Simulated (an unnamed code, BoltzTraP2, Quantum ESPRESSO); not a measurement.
# Quantum ESPRESSO and the unnamed code on the carriers of LiHF2, part 3 of 4

Aim: do two plane-wave programs agree on the gap, masses and deformation potentials of LiHF2?

Quantum ESPRESSO 7.5 and the unnamed code; DFT PBEsol, scalar-relativistic, plane waves, PseudoDojo norm-conserving pseudopotentials.

So far, electron density-of-states mass at 300 K (m_e): step 5 (transport from the interpolated bands, Quantum ESPRESSO) 0.753.

## 7. Zone-centre phonons and dielectric response, Quantum ESPRESSO

Polar scattering is set by the two dielectric constants and the longitudinal optical modes, which linear response at the zone centre gives.

This step: DFT PBEsol, scalar-relativistic, plane waves, PseudoDojo norm-conserving pseudopotentials (Quantum ESPRESSO 7.5).

ph.in reads:

```
phonons
&INPUTPH
  prefix = 'x'
  outdir = './tmp'
  fildyn = 'g.dyn'
  tr2_ph = 1.0d-16
  epsil  = .true.
/
0.000000000 0.000000000 0.000000000
```

scf.in reads:

```
&CONTROL
  calculation = 'scf'
  prefix      = 'x'
  outdir      = './tmp'
  pseudo_dir  = './pseudo'
  tprnfor     = .true.
  tstress     = .true.
/
&SYSTEM
  ibrav       = 0
  nat         = 4
  ntyp        = 3
  ecutwfc     = 84.0
  occupations = 'fixed'
  nbnd        = 11
/
&ELECTRONS
  conv_thr         = 1.0d-12
  mixing_beta      = 0.7
  electron_maxstep = 100
/
ATOMIC_SPECIES
 Li      6.9400  Li.upf
 H       1.0080  H.upf
 F      18.9984  F.upf
CELL_PARAMETERS angstrom
     2.559840629   -1.494982430   -0.192182899
     2.559840629    1.494982430   -0.192182899
    -2.854760962    0.000000000    4.580824283
ATOMIC_POSITIONS crystal
 Li     0.000000000   0.000000000   0.000000000
 H      0.000000000   0.000000000   0.500000000
 F      0.183426803   0.183426803   0.760029117
 F      0.816573197   0.816573197   0.239970883
K_POINTS automatic
 8 8 6 0 0 0
```

The run is started by

```bash
$ OMP_NUM_THREADS=1 mpirun -n 4 ph.x -nk 4 -in ph.in > ph.out
```

Log:

```text
[banner, memory and clock lines left out]
Program PHONON v.7.5

     ./tmp/x.save/

     IMPORTANT: XC functional enforced from input :
     Exchange-correlation= PBESOL
                           (   1   4  10   8   0   0   0)
     Any further DFT definition will be discarded
     Please, verify this is what you really want

     G-vector sticks info

     Reading collected, re-writing distributed wavefunctions in ./tmp/

     Number and degeneracy of irreps per q-point
       N         xq(1)         xq(2)         xq(3)   N irreps
       1   0.000000000   0.000000000   0.000000000      12
     No degeneracy

     Calculation of q =    0.0000000   0.0000000   0.0000000

     phonons

     bravais-lattice index     =            0
     lattice parameter (alat)  =       5.6137  a.u.
     unit-cell volume          =     225.5325 (a.u.)^3
     number of atoms/cell      =            4
     number of atomic types    =            3
     kinetic-energy cut-off    =      84.0000  Ry
     charge density cut-off    =     336.0000  Ry
     convergence threshold     =      1.0E-16
     beta                      =       0.7000
     number of iterations used =            4
     Exchange-correlation= PBESOL
                           (   1   4  10   8   0   0   0)

     celldm(1)=    5.61369  celldm(2)=    0.00000  celldm(3)=    0.00000
     celldm(4)=    0.00000  celldm(5)=    0.00000  celldm(6)=    0.00000

     crystal axes: (cart. coord. in units of alat)
               a(1) = (  0.8617 -0.5033 -0.0647 )
               a(2) = (  0.8617  0.5033 -0.0647 )
               a(3) = ( -0.9610  0.0000  1.5420 )

     reciprocal axes: (cart. coord. in units 2 pi/alat)
               b(1) = (  0.6087 -0.9935  0.3794 )
               b(2) = (  0.6087  0.9935  0.3794 )
               b(3) = (  0.0511  0.0000  0.6803 )

     Atoms inside the unit cell:

     Cartesian axes

     site n.  atom      mass           positions (alat units)
        1  Li      6.9400   tau(    1) = (    0.00000    0.00000    0.00000  )
        2  H       1.0080   tau(    2) = (   -0.48050    0.00000    0.77102  )
        3  F      18.9984   tau(    3) = (   -0.41426    0.00000    1.14826  )
        4  F      18.9984   tau(    4) = (    1.17669   -0.00000    0.26439  )

     Computing dynamical matrix for
                    q = (   0.0000000   0.0000000   0.0000000 )

      5 Sym.Ops. (with q -> -q+G )

     G cutoff =  268.2111  (  23503 G-vectors)     FFT grid: ( 36, 36, 60)
     number of k points=   114

     PseudoPot. # 1 for Li read from file:
     ./pseudo/Li.upf
     Pseudo is Norm-conserving, Zval =  3.0
     Using radial grid of 1944 points,  4 beta functions with:
                l(1) =   0
                l(2) =   0
                l(3) =   1
                l(4) =   1

     PseudoPot. # 2 for H  read from file:
     ./pseudo/H.upf
     Pseudo is Norm-conserving, Zval =  1.0
     Using radial grid of 1180 points,  3 beta functions with:
                l(1) =   0
                l(2) =   0
                l(3) =   1

     PseudoPot. # 3 for F  read from file:
     ./pseudo/F.upf
     Pseudo is Norm-conserving + core correction, Zval =  7.0
     Using radial grid of  832 points,  5 beta functions with:
                l(1) =   0
                l(2) =   0
                l(3) =   1
                l(4) =   1
                l(5) =   2

     Mode symmetry, C_2h (2/m)  point group:

     Electric field:
     Dielectric constant
     Born effective charges as d Force / d E

     Atomic displacements:
     There are   12 irreducible representations

     Representation     1      1 modes -  To be done

     Representation     2      1 modes -  To be done

     Representation     3      1 modes -  To be done

     Representation     4      1 modes -  To be done

     Representation     5      1 modes -  To be done

     Representation     6      1 modes -  To be done

     Representation     7      1 modes -  To be done

     Representation     8      1 modes -  To be done

     Representation     9      1 modes -  To be done

     Representation    10      1 modes -  To be done

     Representation    11      1 modes -  To be done

     Representation    12      1 modes -  To be done

     Alpha used in Ewald sum =   2.8000

     Electric Fields Calculation

      thresh= 1.000E-02 alpha_mix =  0.700 |ddv_scf|^2 =  4.020E-08

      thresh= 2.005E-05 alpha_mix =  0.700 |ddv_scf|^2 =  1.379E-08

      thresh= 1.174E-05 alpha_mix =  0.700 |ddv_scf|^2 =  2.795E-09

      thresh= 5.287E-06 alpha_mix =  0.700 |ddv_scf|^2 =  1.897E-11

      thresh= 4.355E-07 alpha_mix =  0.700 |ddv_scf|^2 =  2.578E-13

      thresh= 5.077E-08 alpha_mix =  0.700 |ddv_scf|^2 =  5.664E-15

      thresh= 7.526E-09 alpha_mix =  0.700 |ddv_scf|^2 =  2.661E-16

      thresh= 1.631E-09 alpha_mix =  0.700 |ddv_scf|^2 =  1.625E-18

     End of electric fields calculation

          Dielectric constant in cartesian axis

          (       1.854774510      -0.000000000       0.046144039 )
          (       0.000000000       1.848024026       0.000000000 )
          (       0.046144226       0.000000000       2.108258747 )

          Effective charges (d Force / dE) in cartesian axis without acoustic sum rule applied (asr)

           atom    1  Li    Mean Z*:        1.07282
      Ex  (        1.07370        0.00000        0.00640 )
      Ey  (        0.00000        1.07348       -0.00000 )
      Ez  (        0.00017       -0.00000        1.07128 )
           atom    2  H     Mean Z*:        0.92332
      Ex  (        0.42665       -0.00000        0.27007 )
      Ey  (        0.00000        0.37752        0.00000 )
      Ez  (        0.27707        0.00000        1.96579 )
           atom    3  F     Mean Z*:       -0.99779
      Ex  (       -0.74990       -0.00000       -0.13823 )
      Ey  (       -0.00000       -0.72522        0.00000 )
      Ez  (       -0.13862        0.00000       -1.51826 )
           atom    4  F     Mean Z*:       -0.99779
      Ex  (       -0.74990       -0.00000       -0.13823 )
      Ey  (       -0.00000       -0.72522        0.00000 )
      Ez  (       -0.13862        0.00000       -1.51826 )

          Effective charges Sum: Mean:        0.00055
              0.00055       -0.00000       -0.00000
             -0.00000        0.00056        0.00000
              0.00000        0.00000        0.00054

          Effective charges (d Force / dE) in cartesian axis with asr applied:
           atom    1  Li    Mean Z*:        1.07268
      E*x (        1.07356        0.00000        0.00640 )
      E*y (        0.00000        1.07334       -0.00000 )
      E*z (        0.00017       -0.00000        1.07114 )
           atom    2  H     Mean Z*:        0.92318
[...]
E*z (        0.27707        0.00000        1.96566 )
           atom    3  F     Mean Z*:       -0.99793
      E*x (       -0.75004       -0.00000       -0.13823 )
      E*y (       -0.00000       -0.72536       -0.00000 )
      E*z (       -0.13862        0.00000       -1.51840 )
           atom    4  F     Mean Z*:       -0.99793
      E*x (       -0.75004       -0.00000       -0.13823 )
      E*y (       -0.00000       -0.72536        0.00000 )
      E*z (       -0.13862        0.00000       -1.51840 )

     Representation #   1 mode #   1

     Self-consistent Calculation

      thresh= 1.000E-02 alpha_mix =  0.700 |ddv_scf|^2 =  2.513E-05

      thresh= 5.013E-04 alpha_mix =  0.700 |ddv_scf|^2 =  2.151E-06

      thresh= 1.467E-04 alpha_mix =  0.700 |ddv_scf|^2 =  1.090E-08

      thresh= 1.044E-05 alpha_mix =  0.700 |ddv_scf|^2 =  3.096E-09

      thresh= 5.564E-06 alpha_mix =  0.700 |ddv_scf|^2 =  2.699E-11

      thresh= 5.196E-07 alpha_mix =  0.700 |ddv_scf|^2 =  3.488E-13

      thresh= 5.906E-08 alpha_mix =  0.700 |ddv_scf|^2 =  1.083E-14

      thresh= 1.041E-08 alpha_mix =  0.700 |ddv_scf|^2 =  3.264E-16

[...]
End of self-consistent calculation

     Convergence has been achieved

     Representation #   2 mode #   2

     Self-consistent Calculation

[...]
End of self-consistent calculation

     Convergence has been achieved

     Representation #   3 mode #   3

     Self-consistent Calculation

[...]
End of self-consistent calculation

     Convergence has been achieved

     Representation #   4 mode #   4

     Self-consistent Calculation

[...]
End of self-consistent calculation

     Convergence has been achieved

     Representation #   5 mode #   5

     Self-consistent Calculation

[...]
End of self-consistent calculation

     Convergence has been achieved

     Representation #   6 mode #   6

     Self-consistent Calculation

[...]
End of self-consistent calculation

     Convergence has been achieved

     Representation #   7 mode #   7

     Self-consistent Calculation

[...]
End of self-consistent calculation

     Convergence has been achieved

     Representation #   8 mode #   8

     Self-consistent Calculation

[...]
End of self-consistent calculation

     Convergence has been achieved

     Representation #   9 mode #   9

     Self-consistent Calculation

[...]
End of self-consistent calculation

     Convergence has been achieved

     Representation #  10 mode #  10

     Self-consistent Calculation

[...]
End of self-consistent calculation

     Convergence has been achieved

     Representation #  11 mode #  11

     Self-consistent Calculation

[...]
thresh= 2.565E-09 alpha_mix =  0.700 |ddv_scf|^2 =  1.865E-17

     End of self-consistent calculation

     Convergence has been achieved

     Representation #  12 mode #  12

     Self-consistent Calculation

      thresh= 1.000E-02 alpha_mix =  0.700 |ddv_scf|^2 =  2.988E-08

      thresh= 1.729E-05 alpha_mix =  0.700 |ddv_scf|^2 =  1.762E-08

      thresh= 1.328E-05 alpha_mix =  0.700 |ddv_scf|^2 =  6.103E-10

      thresh= 2.470E-06 alpha_mix =  0.700 |ddv_scf|^2 =  3.944E-12

      thresh= 1.986E-07 alpha_mix =  0.700 |ddv_scf|^2 =  6.935E-14

      thresh= 2.633E-08 alpha_mix =  0.700 |ddv_scf|^2 =  5.301E-16

      thresh= 2.302E-09 alpha_mix =  0.700 |ddv_scf|^2 =  2.642E-17

     End of self-consistent calculation

     Convergence has been achieved

     Number of q in the star =    1
     List of q in the star:
          1   0.000000000   0.000000000   0.000000000

          Dielectric constant in cartesian axis

          (       1.854774510      -0.000000000       0.046144039 )
          (       0.000000000       1.848024026       0.000000000 )
          (       0.046144226       0.000000000       2.108258747 )

          Effective charges (d Force / dE) in cartesian axis without acoustic sum rule applied (asr)

           atom    1  Li    Mean Z*:        1.07282
      Ex  (        1.07370        0.00000        0.00640 )
      Ey  (        0.00000        1.07348       -0.00000 )
      Ez  (        0.00017       -0.00000        1.07128 )
           atom    2  H     Mean Z*:        0.92332
      Ex  (        0.42665       -0.00000        0.27007 )
      Ey  (        0.00000        0.37752        0.00000 )
      Ez  (        0.27707        0.00000        1.96579 )
           atom    3  F     Mean Z*:       -0.99779
      Ex  (       -0.74990       -0.00000       -0.13823 )
      Ey  (       -0.00000       -0.72522        0.00000 )
      Ez  (       -0.13862        0.00000       -1.51826 )
           atom    4  F     Mean Z*:       -0.99779
      Ex  (       -0.74990       -0.00000       -0.13823 )
      Ey  (       -0.00000       -0.72522        0.00000 )
      Ez  (       -0.13862        0.00000       -1.51826 )

          Effective charges Sum: Mean:        0.00055
              0.00055       -0.00000       -0.00000
             -0.00000        0.00056        0.00000
              0.00000        0.00000        0.00054

          Effective charges (d Force / dE) in cartesian axis with asr applied:
           atom    1  Li    Mean Z*:        1.07268
      E*x (        1.07356        0.00000        0.00640 )
      E*y (        0.00000        1.07334       -0.00000 )
      E*z (        0.00017       -0.00000        1.07114 )
           atom    2  H     Mean Z*:        0.92318
      E*x (        0.42652        0.00000        0.27007 )
      E*y (        0.00000        0.37738       -0.00000 )
      E*z (        0.27707        0.00000        1.96566 )
           atom    3  F     Mean Z*:       -0.99793
      E*x (       -0.75004       -0.00000       -0.13823 )
      E*y (       -0.00000       -0.72536       -0.00000 )
      E*z (       -0.13862        0.00000       -1.51840 )
           atom    4  F     Mean Z*:       -0.99793
      E*x (       -0.75004       -0.00000       -0.13823 )
      E*y (       -0.00000       -0.72536        0.00000 )
      E*z (       -0.13862        0.00000       -1.51840 )

     Diagonalizing the dynamical matrix

     q = (    0.000000000   0.000000000   0.000000000 )

 **************************************************************************
     freq (    1) =      -0.534058 [THz] =     -17.814253 [cm-1]
     freq (    2) =      -0.523798 [THz] =     -17.472015 [cm-1]
     freq (    3) =      -0.510982 [THz] =     -17.044530 [cm-1]
     freq (    4) =       4.796261 [THz] =     159.986041 [cm-1]
     freq (    5) =       4.828540 [THz] =     161.062770 [cm-1]
     freq (    6) =       8.577633 [THz] =     286.119040 [cm-1]
     freq (    7) =       8.779086 [THz] =     292.838786 [cm-1]
     freq (    8) =       9.525051 [THz] =     317.721491 [cm-1]
     freq (    9) =      20.271988 [THz] =     676.200726 [cm-1]
     freq (   10) =      34.193895 [THz] =    1140.585564 [cm-1]
     freq (   11) =      34.330338 [THz] =    1145.136815 [cm-1]
     freq (   12) =      51.808411 [THz] =    1728.142588 [cm-1]
 **************************************************************************

     Mode symmetry, C_2h (2/m)  point group:

     freq (   1-   1) =        -17.8  [cm-1]   --> A_u             I
     freq (   2-   2) =        -17.5  [cm-1]   --> B_u             I
     freq (   3-   3) =        -17.0  [cm-1]   --> B_u             I
     freq (   4-   4) =        160.0  [cm-1]   --> A_g             R
     freq (   5-   5) =        161.1  [cm-1]   --> B_g             R
     freq (   6-   6) =        286.1  [cm-1]   --> A_u             I
     freq (   7-   7) =        292.8  [cm-1]   --> B_u             I
     freq (   8-   8) =        317.7  [cm-1]   --> B_u             I
     freq (   9-   9) =        676.2  [cm-1]   --> A_g             R
     freq (  10-  10) =       1140.6  [cm-1]   --> A_u             I
     freq (  11-  11) =       1145.1  [cm-1]   --> B_u             I
     freq (  12-  12) =       1728.1  [cm-1]   --> B_u             I
```

ε∞:

```
1.85 0.00 0.05
0.00 1.85 0.00
0.05 0.00 2.11
```

Born charge (rows field, columns displacement), before the sum rule (e), principal values of the symmetric part by kind of site:

```csv
atom,atoms with these values,low,middle,high,mean
Li1,1,1.07,1.07,1.08,1.07
H2,1,0.38,0.38,2.01,0.92
F3,2,-1.54,-0.73,-0.73,-1.00
```

In full for H2:

```
0.43 0.00 0.27
0.00 0.38 0.00
0.28 0.00 1.97
```

Normalised displacements of the dynamical-matrix file; no sum rule. The modes at Γ (shares of kinetic energy by element, %) (negative means imaginary):

```csv
mode,frequency (cm⁻¹),symmetry,Li %,H %,F %
1,-17.8,A_u I,16,2,82
2,-17.5,B_u I,16,2,82
3,-17.0,B_u I,16,2,82
4,160.0,A_g R,0,0,100
5,161.1,B_g R,0,0,100
6,286.1,A_u I,84,1,15
7,292.8,B_u I,83,1,16
8,317.7,B_u I,83,1,16
9,676.2,A_g R,0,0,100
10,1140.6,A_u I,0,97,3
11,1145.1,B_u I,0,97,3
12,1728.1,B_u I,2,97,1
```

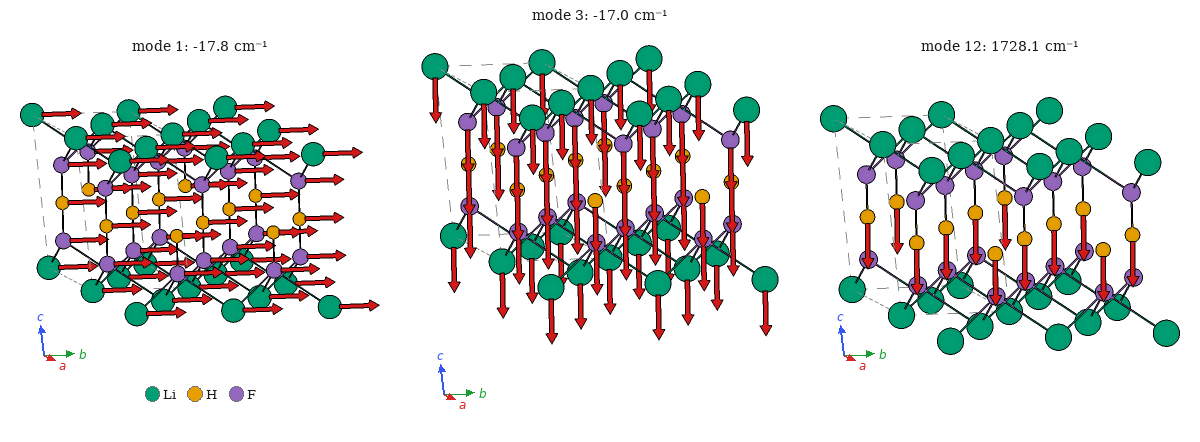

Displacement patterns of modes 1, 3 and 12 at Γ; arrows are exaggerated. 2×2×1 conventional cells are drawn. Some periodic images of atoms are drawn too.

(Continued in part 4 of 4.)

[Launcher and loader lines and one remark on files are left out of these logs.]

[Logs are printed without paths, hosts, clocks, repeated set-up lines and the standing remarks that a program may print on its own settings, such as how far it seeks lower states.]

[Hosts, paths, dates, database ids (printed as entryN), source tags and the programs' standing remarks are cut or masked in the printed files.]
